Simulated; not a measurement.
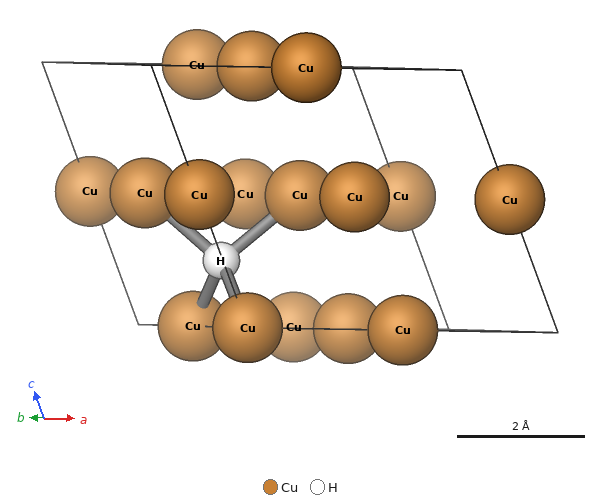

Fig. 1: The starting structure (ball-and-stick view of the cell of the calculation, seen at an oblique angle). An atom can appear more than once, as a periodic image.

## Geometry relaxation of Cu8H (part 1 of 2)

The run: geometry relaxation of Cu8H (F222, 9 atoms in the cell). Method and program: DFT r2SCAN, scalar-relativistic, plane waves, PAW, no spin polarisation.

The structure derives from a Materials Project entry. It belongs to a series of runs on one base structure; here: 1 H put on empty site 1 of 8 host cells, relaxed.

The input
```yaml
crystal:
  lattice:
    - [-2.8915989387, 2.8915989387, 2.7458039476]
    - [2.8915989387, -2.8915989387, 2.7458039476]
    - [2.9344344077, 2.9344344077, -2.7458039476]
  atoms:
    - { symbol: Cu, position: [0.0, 0.0, 0.0] }
    - { symbol: Cu, position: [0.0036493803, 0.0036493803, 0.5072987607] }
    - { symbol: Cu, position: [0.0, 0.5, 0.0] }
    - { symbol: Cu, position: [0.0036493803, 0.5036493803, 0.5072987607] }
    - { symbol: Cu, position: [0.5, 0.0, 0.0] }
    - { symbol: Cu, position: [0.5036493803, 0.0036493803, 0.5072987607] }
    - { symbol: Cu, position: [0.5, 0.5, 0.0] }
    - { symbol: Cu, position: [0.5036493803, 0.5036493803, 0.5072987607] }
    - { symbol: H, position: [0.1268246902, 0.3768246902, 0.2536493804] }
basis:
  ecutwfc: 500
kpoints:
  mp_grid: { grid: [6, 6, 6] }
hamiltonian:
  xc: r2scan
scf:
  occupations: { method: gaussian, width: 0.1 }
output:
  forces: true
  stress: true
  eigenvalues: true
relax:
  adjacent_minimum: "off"
  f_tol: 0.0325
  max_steps: 70
  cell: { stress_tol: 0.24 }
```

Machine: 2 threads of Intel Xeon (Granite Rapids), 16 GiB of memory available, shared host.

Launched with:
```bash
dft run input.yaml --threads 2 --pin off --max-ram 5120MiB --backend cpu --events-out ev --progress --plain --runs-dir out
```

The program's output
```
Engine: dft, x86_64-unknown-linux-gnu
Pseudopotentials: kind: paw
Pseudopotential: Cu, paw, valence charge 19, recommended cutoff 500 eV (meta_gga), Cu.paw
Pseudopotential: H, paw, valence charge 1, recommended cutoff 500 eV (meta_gga), H.paw
Functional definition: r2SCAN
  parameter k0 = 0.174
  parameter k1 = 0.065
  parameter a1 = 4.9479
  exchange = r2scan_x(k0 = k0, k1 = k1, a1 = a1)
  correlation = r2scan_c
Crystal: 9 atoms, lattice volume = 93.195 Å³
Basis set: ecut = 500 eV, 2367 PW (Γ), exchange–correlation on 144×144×160 points (64 copies of the dense FFT grid, shifted against one another)
Bands: 92, of which v1, the nominal top of the filled ones, is band 77 counted from 1 (76 counted from 0)
Symmetry: 4 space group operations
Space group: F222 (ITA 22), of the structure as read, at distance tolerance 4.5e-5 Å
k-points: 46 of 216 (time reversal used)
Non-local potential: Cu, projectors of the file, l = 0: 3, l = 1: 2, l = 2: 3, l = 3: 1
Non-local potential: H, projectors of the file, l = 0: 2, l = 1: 1
PAW form: soft (Blöchl's): semilocal exchange-correlation on the pseudo side does not see the compensation charge
PAW frozen core: Cu, regenerated for the run's functional (the file was generated under x = pbe(κ = 0.804, μ = 0.2195149727645171), c = pbe(β = 0.06672455060314922))
PAW one-centre angular grid: Cu, 590 points (default); XC on 160 Gauss nodes
PAW one-centre angular grid: H, 302 points (default); XC on 160 Gauss nodes
Initial density: superposition of atomic densities (neutral atoms: chi_scale 0, normalization atom), corrected by the library's trained network
Initial wavefunctions: pseudopotential atomic-orbital guess
Functional: x = r2scan, c = r2scan; τ floored in thin density (d = 2e-4 eV/Å³)
SCF iter   1: F=—  HF=-53064.982811 eV  |F-HF|=—  |Δ(HF+E_count)|=         —  Δρ=3.84e-2  dr2=7.55e-1  dr2_τ=1.08e-2  ethr=1.77e-3  ⟨swp⟩=4.9  Hψ=13224  notcnv=0  defer=116
preconditioner: auto → Kerker (q_TF=auto, 2.963 Å⁻¹)  [metal: Δε(μ)=0.074 eV  Ē_g=11.047 eV  σ=0.100 eV  W_gap=0.39  n_scr=42 (ndim 8)  ℏωp=36.3 eV  f_vac=0.000  D(μ)=2.45/eV (n_scr^D=16)]
SCF iter   2: F=—  HF=-53064.899488 eV  |F-HF|=—  |Δ(HF+E_count)|=   8.33e-2  Δρ=1.01e-2  dr2=3.33e-2  dr2_τ=8.73e-3  ethr=4.93e-4  ⟨swp⟩=2.1  Hψ=7072  notcnv=0  defer=408
SCF iter   3: F=—  HF=-53064.858922 eV  |F-HF|=—  |Δ(HF+E_count)|=   4.06e-2  Δρ=9.23e-3  dr2=5.39e-2  dr2_τ=3.70e-4  ethr=2.18e-5  ⟨swp⟩=2.0  Hψ=7648  notcnv=0  defer=408
SCF iter   4: F=—  HF=-53064.848637 eV  |F-HF|=—  |Δ(HF+E_count)|=   1.03e-2  Δρ=5.06e-3  dr2=1.45e-2  dr2_τ=1.74e-4  ethr=2.18e-5  ⟨swp⟩=2.0  Hψ=6005  notcnv=0  defer=408
SCF iter   5: F=—  HF=-53064.845026 eV  |F-HF|=—  |Δ(HF+E_count)|=   3.61e-3  Δρ=1.13e-3  dr2=4.41e-4  dr2_τ=3.55e-5  ethr=9.46e-6  ⟨swp⟩=2.0  Hψ=5744  notcnv=0  defer=408
SCF iter   6: F=—  HF=-53064.846862 eV  |F-HF|=—  |Δ(HF+E_count)|=   1.84e-3  Δρ=3.74e-4  dr2=8.29e-5  dr2_τ=2.58e-6  ethr=2.88e-7  ⟨swp⟩=2.0  Hψ=7349  notcnv=0  defer=408
SCF iter   7: F=—  HF=-53064.846955 eV  |F-HF|=—  |Δ(HF+E_count)|=   9.30e-5  Δρ=1.39e-4  dr2=1.99e-5  dr2_τ=2.53e-7  ethr=5.42e-8  ⟨swp⟩=2.0  Hψ=7145  notcnv=0  defer=408
SCF iter   8: F=—  HF=-53064.846963 eV  |F-HF|=—  |Δ(HF+E_count)|=   7.88e-6  Δρ=5.24e-5  dr2=3.11e-6  dr2_τ=2.03e-8  ethr=1.30e-8  ⟨swp⟩=2.0  Hψ=5873  notcnv=0  defer=408
SCF iter   9: F=—  HF=-53064.846963 eV  |F-HF|=—  |Δ(HF+E_count)|=   3.54e-8  Δρ=1.66e-5  dr2=1.89e-7  dr2_τ=1.72e-9  ethr=2.03e-9  ⟨swp⟩=2.0  Hψ=5873  notcnv=0  defer=408
SCF iter  10: F=—  HF=-53064.846963 eV  |F-HF|=—  |Δ(HF+E_count)|=   3.53e-8  Δρ=1.50e-5  dr2=1.47e-7  dr2_τ=6.69e-10  ethr=6.54e-11  ⟨swp⟩=8.6  Hψ=18163  notcnv=0
SCF iter  11: F=-53064.846963 eV  HF=-53064.846963 eV  |F-HF|=9.39e-10  |Δ(HF+E_count)|=   2.29e-8  Δρ=2.36e-6  dr2=3.24e-9  dr2_τ=3.15e-11  ethr=6.54e-11  ⟨swp⟩=2.8  Hψ=13619  notcnv=0
SCF 1 converged in 11 iterations: F = -53064.846963 eV  dr2 = 3.24e-9
  greatest PAW one-centre occupation: 1.000 electrons in one spin orbital (limit 2), on the Cu atom at site 6 (counted from 0), in its partial waves of l = 0
relax step   1: F+E_penalty+E_count = -53064.84696312 eV  Δ(F+E_penalty+E_count) = +0.000e0 eV  max|allowed force component| = 7.902e-1 eV/Å  Δτ_max = 0.0000 Å  P = +4.475 GPa  Ω = 93.195 Å³  (11 SCF iters, dr2 threshold 1.00e-7 eV, accepted)
Crystal: 9 atoms, lattice volume = 94.265 Å³
Basis set: ecut = 500 eV, 2379 PW (Γ), exchange–correlation on 144×144×160 points (64 copies of the dense FFT grid, shifted against one another)
Initial density: handed on by an earlier stage of this run
Initial wavefunctions: those handed on with the density
iter 1 solved again at ethr=1.69e-5 eV; its pass at ethr=3.10e-3 eV (dr2=2.59e-2 eV) is discarded
SCF iter   1: F=—  HF=-53064.849719 eV  |F-HF|=—  |Δ(HF+E_count)|=         —  Δρ=6.24e-3  dr2=2.53e-2  dr2_τ=9.35e-2  ethr=1.69e-5  ⟨swp⟩=2.0  Hψ=17165  notcnv=0
preconditioner: auto → Kerker (q_TF=auto, 2.958 Å⁻¹)  [metal: Δε(μ)=0.061 eV  Ē_g=10.798 eV  σ=0.100 eV  W_gap=0.32  n_scr=42 (ndim 8)  ℏωp=36.1 eV  f_vac=0.000  D(μ)=2.55/eV (n_scr^D=16)]
SCF iter   2: F=—  HF=-53064.923299 eV  |F-HF|=—  |Δ(HF+E_count)|=   7.36e-2  Δρ=3.70e-3  dr2=5.40e-3  dr2_τ=2.87e-4  ethr=1.65e-5  ⟨swp⟩=2.0  Hψ=8455  notcnv=0
SCF iter   3: F=—  HF=-53064.921285 eV  |F-HF|=—  |Δ(HF+E_count)|=   2.01e-3  Δρ=1.27e-3  dr2=1.05e-3  dr2_τ=2.30e-5  ethr=3.53e-6  ⟨swp⟩=2.0  Hψ=6179  notcnv=0
SCF iter   4: F=—  HF=-53064.921281 eV  |F-HF|=—  |Δ(HF+E_count)|=   4.05e-6  Δρ=5.32e-4  dr2=2.17e-4  dr2_τ=4.69e-6  ethr=6.85e-7  ⟨swp⟩=2.1  Hψ=5868  notcnv=0
SCF iter   5: F=—  HF=-53064.921400 eV  |F-HF|=—  |Δ(HF+E_count)|=   1.18e-4  Δρ=3.26e-4  dr2=6.57e-5  dr2_τ=1.04e-6  ethr=1.42e-7  ⟨swp⟩=2.0  Hψ=7484  notcnv=0
SCF iter   6: F=—  HF=-53064.921404 eV  |F-HF|=—  |Δ(HF+E_count)|=   4.75e-6  Δρ=1.85e-4  dr2=2.41e-5  dr2_τ=1.47e-7  ethr=4.29e-8  ⟨swp⟩=2.0  Hψ=6213  notcnv=0
SCF iter   7: F=—  HF=-53064.921401 eV  |F-HF|=—  |Δ(HF+E_count)|=   3.08e-6  Δρ=8.36e-5  dr2=6.38e-6  dr2_τ=3.98e-8  ethr=1.57e-8  ⟨swp⟩=2.0  Hψ=6090  notcnv=0
SCF iter   8: F=—  HF=-53064.921401 eV  |F-HF|=—  |Δ(HF+E_count)|=   1.40e-7  Δρ=4.76e-5  dr2=1.99e-6  dr2_τ=1.12e-8  ethr=4.17e-9  ⟨swp⟩=2.0  Hψ=5702  notcnv=0
SCF iter   9: F=-53064.921401 eV  HF=-53064.921401 eV  |F-HF|=4.04e-7  |Δ(HF+E_count)|=   9.33e-8  Δρ=2.27e-5  dr2=5.79e-7  dr2_τ=1.81e-9  ethr=5.88e-10  ⟨swp⟩=4.7  Hψ=14662  notcnv=0
SCF 2 converged in 9 iterations: F = -53064.921401 eV  dr2 = 5.79e-7
  greatest PAW one-centre occupation: 1.000 electrons in one spin orbital (limit 2), on the Cu atom at site 5 (counted from 0), in its partial waves of l = 0
relax step   2: F+E_penalty+E_count = -53064.92140083 eV  Δ(F+E_penalty+E_count) = -7.444e-2 eV  max|allowed force component| = 4.980e-1 eV/Å  Δτ_max = 0.0157 Å  P = +2.245 GPa  Ω = 94.265 Å³  energy of the carried Pulay correction = -6.496e-4 eV  (9 SCF iters, dr2 threshold 9.00e-7 eV, accepted)
Crystal: 9 atoms, lattice volume = 94.617 Å³
Basis set: ecut = 500 eV, 2385 PW (Γ), exchange–correlation on 144×144×160 points (64 copies of the dense FFT grid, shifted against one another)
iter 1 solved again at ethr=1.36e-5 eV; its pass at ethr=3.10e-3 eV (dr2=2.08e-2 eV) is discarded
SCF iter   1: F=—  HF=-53064.453445 eV  |F-HF|=—  |Δ(HF+E_count)|=         —  Δρ=7.73e-3  dr2=2.09e-2  dr2_τ=6.67e-1  ethr=1.36e-5  ⟨swp⟩=2.2  Hψ=21725  notcnv=0
preconditioner: auto → Kerker (q_TF=auto, 2.956 Å⁻¹)  [metal: Δε(μ)=0.054 eV  Ē_g=10.742 eV  σ=0.100 eV  W_gap=0.30  n_scr=42 (ndim 8)  ℏωp=36.0 eV  f_vac=0.000  D(μ)=1.89/eV (n_scr^D=12)]
SCF iter   2: F=—  HF=-53064.970390 eV  |F-HF|=—  |Δ(HF+E_count)|=   5.17e-1  Δρ=4.36e-3  dr2=1.21e-2  dr2_τ=4.54e-4  ethr=1.36e-5  ⟨swp⟩=2.0  Hψ=8474  notcnv=0  defer=5
SCF iter   3: F=—  HF=-53064.969312 eV  |F-HF|=—  |Δ(HF+E_count)|=   1.08e-3  Δρ=2.73e-3  dr2=5.29e-3  dr2_τ=4.43e-5  ethr=7.92e-6  ⟨swp⟩=2.0  Hψ=5836  notcnv=0  defer=5
SCF iter   4: F=—  HF=-53064.969700 eV  |F-HF|=—  |Δ(HF+E_count)|=   3.88e-4  Δρ=2.30e-3  dr2=2.91e-3  dr2_τ=4.11e-5  ethr=3.46e-6  ⟨swp⟩=2.0  Hψ=6173  notcnv=0  defer=5
SCF iter   5: F=—  HF=-53064.969282 eV  |F-HF|=—  |Δ(HF+E_count)|=   4.19e-4  Δρ=8.18e-4  dr2=4.16e-4  dr2_τ=4.39e-6  ethr=1.90e-6  ⟨swp⟩=2.0  Hψ=6153  notcnv=0  defer=5
SCF iter   6: F=—  HF=-53064.969224 eV  |F-HF|=—  |Δ(HF+E_count)|=   5.77e-5  Δρ=3.85e-4  dr2=9.02e-5  dr2_τ=1.46e-6  ethr=2.72e-7  ⟨swp⟩=2.0  Hψ=6139  notcnv=0  defer=5
SCF iter   7: F=—  HF=-53064.969227 eV  |F-HF|=—  |Δ(HF+E_count)|=   2.79e-6  Δρ=1.61e-4  dr2=1.84e-5  dr2_τ=2.11e-7  ethr=5.89e-8  ⟨swp⟩=2.4  Hψ=5906  notcnv=0  defer=5
SCF iter   8: F=—  HF=-53064.969231 eV  |F-HF|=—  |Δ(HF+E_count)|=   4.64e-6  Δρ=6.61e-5  dr2=3.24e-6  dr2_τ=2.42e-8  ethr=1.20e-8  ⟨swp⟩=2.0  Hψ=6279  notcnv=0  defer=5
SCF iter   9: F=-53064.969231 eV  HF=-53064.969231 eV  |F-HF|=4.96e-9  |Δ(HF+E_count)|=   5.62e-8  Δρ=8.35e-6  dr2=7.78e-8  dr2_τ=1.36e-9  ethr=5.88e-10  ⟨swp⟩=3.3  Hψ=17782  notcnv=0
the search or the solves at the SCF's close seem to have found levels that the self-consistency loop had missed (the run counts 1). By its estimate they hold under 1e-12 electrons; where the run keeps them, the occupations were computed again with them
SCF 3 converged in 9 iterations: F = -53064.969231 eV  dr2 = 7.78e-8
relax step   3: F+E_penalty+E_count = -53064.96923137 eV  Δ(F+E_penalty+E_count) = -4.783e-2 eV  max|allowed force component| = 2.299e-1 eV/Å  Δτ_max = 0.0358 Å  P = +1.225 GPa  Ω = 94.617 Å³  energy of the carried Pulay correction = -8.617e-4 eV  (9 SCF iters, dr2 threshold 9.00e-7 eV, accepted)
Crystal: 9 atoms, lattice volume = 95.054 Å³
Basis set: ecut = 500 eV, 2389 PW (Γ), exchange–correlation on 144×144×160 points (64 copies of the dense FFT grid, shifted against one another)
iter 1 solved again at ethr=5.17e-6 eV; its pass at ethr=3.10e-3 eV (dr2=7.90e-3 eV) is discarded
SCF iter   1: F=—  HF=-53064.900096 eV  |F-HF|=—  |Δ(HF+E_count)|=         —  Δρ=3.75e-3  dr2=7.12e-3  dr2_τ=1.07e-1  ethr=5.17e-6  ⟨swp⟩=2.1  Hψ=17944  notcnv=0
preconditioner: auto → Kerker (q_TF=auto, 2.954 Å⁻¹)  [metal: Δε(μ)=0.061 eV  Ē_g=10.697 eV  σ=0.100 eV  W_gap=0.33  n_scr=42 (ndim 8)  ℏωp=35.9 eV  f_vac=0.000  D(μ)=1.96/eV (n_scr^D=12)]
SCF iter   2: F=—  HF=-53064.980094 eV  |F-HF|=—  |Δ(HF+E_count)|=   8.00e-2  Δρ=2.12e-3  dr2=2.43e-3  dr2_τ=1.16e-4  ethr=4.66e-6  ⟨swp⟩=2.0  Hψ=8431  notcnv=0
SCF iter   3: F=—  HF=-53064.979654 eV  |F-HF|=—  |Δ(HF+E_count)|=   4.40e-4  Δρ=1.27e-3  dr2=1.18e-3  dr2_τ=1.11e-5  ethr=1.59e-6  ⟨swp⟩=2.0  Hψ=6108  notcnv=0
SCF iter   4: F=—  HF=-53064.979571 eV  |F-HF|=—  |Δ(HF+E_count)|=   8.33e-5  Δρ=6.52e-4  dr2=2.83e-4  dr2_τ=5.91e-6  ethr=7.71e-7  ⟨swp⟩=2.7  Hψ=7485  notcnv=0
SCF iter   5: F=—  HF=-53064.979594 eV  |F-HF|=—  |Δ(HF+E_count)|=   2.34e-5  Δρ=4.06e-4  dr2=1.05e-4  dr2_τ=8.37e-7  ethr=1.85e-7  ⟨swp⟩=2.0  Hψ=7359  notcnv=0
SCF iter   6: F=—  HF=-53064.979588 eV  |F-HF|=—  |Δ(HF+E_count)|=   5.70e-6  Δρ=2.82e-4  dr2=5.33e-5  dr2_τ=4.28e-7  ethr=6.89e-8  ⟨swp⟩=2.0  Hψ=6170  notcnv=0
SCF iter   7: F=—  HF=-53064.979581 eV  |F-HF|=—  |Δ(HF+E_count)|=   7.03e-6  Δρ=1.27e-4  dr2=1.20e-5  dr2_τ=1.16e-7  ethr=3.48e-8  ⟨swp⟩=1.0  Hψ=4232  notcnv=0
SCF iter   8: F=—  HF=-53064.979580 eV  |F-HF|=—  |Δ(HF+E_count)|=   1.04e-6  Δρ=4.18e-5  dr2=1.53e-6  dr2_τ=1.66e-8  ethr=7.84e-9  ⟨swp⟩=2.0  Hψ=5539  notcnv=0
SCF iter   9: F=-53064.979580 eV  HF=-53064.979580 eV  |F-HF|=6.68e-8  |Δ(HF+E_count)|=   2.49e-7  Δρ=1.27e-5  dr2=1.50e-7  dr2_τ=1.24e-9  ethr=5.88e-10  ⟨swp⟩=5.1  Hψ=17770  notcnv=0
SCF 4 converged in 9 iterations: F = -53064.979580 eV  dr2 = 1.50e-7
relax step   4: F+E_penalty+E_count = -53064.97958004 eV  Δ(F+E_penalty+E_count) = -1.035e-2 eV  max|allowed force component| = 5.279e-2 eV/Å  Δτ_max = 0.0167 Å  P = +0.401 GPa  Ω = 95.054 Å³  energy of the carried Pulay correction = -1.124e-3 eV  (9 SCF iters, dr2 threshold 9.00e-7 eV, accepted)
Crystal: 9 atoms, lattice volume = 95.312 Å³
Basis set: ecut = 500 eV, 2401 PW (Γ), exchange–correlation on 144×144×160 points (64 copies of the dense FFT grid, shifted against one another)
iter 1 solved again at ethr=2.75e-6 eV; its pass at ethr=3.10e-3 eV (dr2=4.21e-3 eV) is discarded
SCF iter   1: F=—  HF=-53064.868299 eV  |F-HF|=—  |Δ(HF+E_count)|=         —  Δρ=3.56e-3  dr2=4.25e-3  dr2_τ=1.36e-1  ethr=2.75e-6  ⟨swp⟩=2.1  Hψ=20806  notcnv=0
preconditioner: auto → Kerker (q_TF=auto, 2.952 Å⁻¹)  [metal: Δε(μ)=0.032 eV  Ē_g=10.665 eV  σ=0.100 eV  W_gap=0.17  n_scr=42 (ndim 8)  ℏωp=35.9 eV  f_vac=0.000  D(μ)=2.47/eV (n_scr^D=16)]
SCF iter   2: F=—  HF=-53064.982013 eV  |F-HF|=—  |Δ(HF+E_count)|=   1.14e-1  Δρ=1.99e-3  dr2=2.48e-3  dr2_τ=1.07e-4  ethr=2.75e-6  ⟨swp⟩=2.2  Hψ=8471  notcnv=0
SCF iter   3: F=—  HF=-53064.981777 eV  |F-HF|=—  |Δ(HF+E_count)|=   2.36e-4  Δρ=1.31e-3  dr2=1.24e-3  dr2_τ=8.42e-6  ethr=1.62e-6  ⟨swp⟩=2.0  Hψ=5918  notcnv=0
SCF iter   4: F=—  HF=-53064.981805 eV  |F-HF|=—  |Δ(HF+E_count)|=   2.78e-5  Δρ=9.18e-4  dr2=5.19e-4  dr2_τ=5.97e-6  ethr=8.11e-7  ⟨swp⟩=2.0  Hψ=6103  notcnv=0
SCF iter   5: F=—  HF=-53064.981836 eV  |F-HF|=—  |Δ(HF+E_count)|=   3.08e-5  Δρ=5.27e-4  dr2=1.66e-4  dr2_τ=1.09e-6  ethr=3.39e-7  ⟨swp⟩=2.0  Hψ=6591  notcnv=0
SCF iter   6: F=—  HF=-53064.981810 eV  |F-HF|=—  |Δ(HF+E_count)|=   2.52e-5  Δρ=2.27e-4  dr2=3.24e-5  dr2_τ=2.63e-7  ethr=1.08e-7  ⟨swp⟩=2.0  Hψ=6143  notcnv=0
SCF iter   7: F=—  HF=-53064.981810 eV  |F-HF|=—  |Δ(HF+E_count)|=   2.61e-8  Δρ=7.56e-5  dr2=4.06e-6  dr2_τ=3.09e-8  ethr=2.12e-8  ⟨swp⟩=2.4  Hψ=6285  notcnv=0
SCF iter   8: F=-53064.981811 eV  HF=-53064.981811 eV  |F-HF|=6.47e-8  |Δ(HF+E_count)|=   8.19e-7  Δρ=2.11e-5  dr2=3.46e-7  dr2_τ=3.03e-9  ethr=5.88e-10  ⟨swp⟩=3.4  Hψ=16483  notcnv=0
SCF 5 converged in 8 iterations: F = -53064.981811 eV  dr2 = 3.46e-7
relax step   5: F+E_penalty+E_count = -53064.98181106 eV  Δ(F+E_penalty+E_count) = -2.231e-3 eV  max|allowed force component| = 5.030e-3 eV/Å  Δτ_max = 0.0147 Å  P = -0.051 GPa  Ω = 95.312 Å³  energy of the carried Pulay correction = -1.278e-3 eV  (8 SCF iters, dr2 threshold 9.00e-7 eV, accepted)
Basis set: ecut = 500 eV, 2401 PW (Γ), exchange–correlation on 160×160×160 points (64 copies of the dense FFT grid, shifted against one another)
Initial wavefunctions: pseudopotential atomic-orbital guess (no wavefunctions were taken with the density)
iter 1 solved again at ethr=4.77e-9 eV; its pass at ethr=3.10e-3 eV (dr2=7.30e-6 eV) is discarded
SCF iter   1: F=—  HF=-53064.983090 eV  |F-HF|=—  |Δ(HF+E_count)|=         —  Δρ=2.72e-4  dr2=3.99e-6  dr2_τ=2.98e-6  ethr=4.77e-9  ⟨swp⟩=3.5  Hψ=25536  notcnv=0  defer=1
preconditioner: auto → Kerker (q_TF=auto, 2.952 Å⁻¹)  [metal: Δε(μ)=0.049 eV  Ē_g=10.674 eV  σ=0.100 eV  W_gap=0.27  n_scr=42 (ndim 8)  ℏωp=35.9 eV  f_vac=0.000  D(μ)=2.51/eV (n_scr^D=16)]
SCF iter   2: F=—  HF=-53064.983293 eV  |F-HF|=—  |Δ(HF+E_count)|=   2.03e-4  Δρ=1.51e-4  dr2=3.08e-6  dr2_τ=5.29e-6  ethr=2.61e-9  ⟨swp⟩=2.0  Hψ=6294  notcnv=0  defer=1
SCF iter   3: F=—  HF=-53064.983378 eV  |F-HF|=—  |Δ(HF+E_count)|=   8.54e-5  Δρ=7.68e-5  dr2=2.62e-6  dr2_τ=6.42e-8  ethr=2.01e-9  ⟨swp⟩=2.0  Hψ=6281  notcnv=0  defer=1
SCF iter   4: F=—  HF=-53064.983377 eV  |F-HF|=—  |Δ(HF+E_count)|=   9.51e-7  Δρ=8.74e-6  dr2=3.16e-8  dr2_τ=9.86e-9  ethr=1.71e-9  ⟨swp⟩=2.0  Hψ=6149  notcnv=0  defer=1
SCF iter   5: F=—  HF=-53064.983377 eV  |F-HF|=—  |Δ(HF+E_count)|=   1.41e-7  Δρ=9.56e-6  dr2=4.57e-8  dr2_τ=5.38e-9  ethr=2.07e-11  ⟨swp⟩=2.0  Hψ=7752  notcnv=0  defer=1
SCF iter   6: F=—  HF=-53064.983377 eV  |F-HF|=—  |Δ(HF+E_count)|=   3.38e-8  Δρ=8.02e-6  dr2=3.48e-8  dr2_τ=3.16e-9  ethr=2.07e-11  ⟨swp⟩=2.0  Hψ=6169  notcnv=0  defer=1
SCF iter   7: F=-53064.983377 eV  HF=-53064.983377 eV  |F-HF|=1.40e-9  |Δ(HF+E_count)|=   3.97e-8  Δρ=1.73e-6  dr2=2.03e-9  dr2_τ=1.43e-10  ethr=1.36e-12  ⟨swp⟩=3.3  Hψ=15828  notcnv=0
SCF 6 converged in 7 iterations: F = -53064.983377 eV  dr2 = 2.03e-9
relax step   6: F+E_penalty+E_count = -53064.98337727 eV  Δ(F+E_penalty+E_count) = -1.566e-3 eV  max|allowed force component| = 4.953e-3 eV/Å  Δτ_max = 0.0000 Å  P = -0.032 GPa  Ω = 95.312 Å³  stress off target by 8.54e-2 GPa  SCF on the basis re-selected at this cell (its energy is not comparable with the rows above)  (7 SCF iters)
```

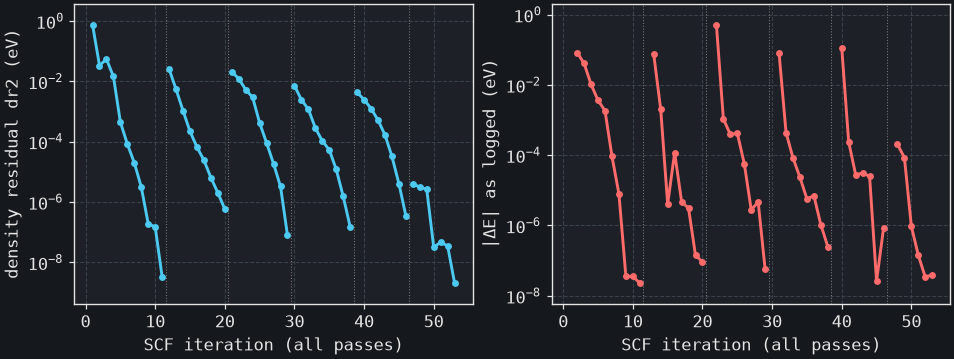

Fig. 2: Convergence of the self-consistent field: density residual dr2 and size of the energy change against the SCF iteration. The dotted lines part the SCF passes of the relaxation: geometry steps, rejected trials and re-solves on a re-selected basis. The 6 passes take 7 to 11 iterations each, 53 in all.

The r2SCAN cell relaxation behind this (9 atoms in its input) took 2.1 min of wall time on 2 threads of Intel Xeon 6975P-C (Granite Rapids). The machine was shared, so the time is rough. The program was a development build.
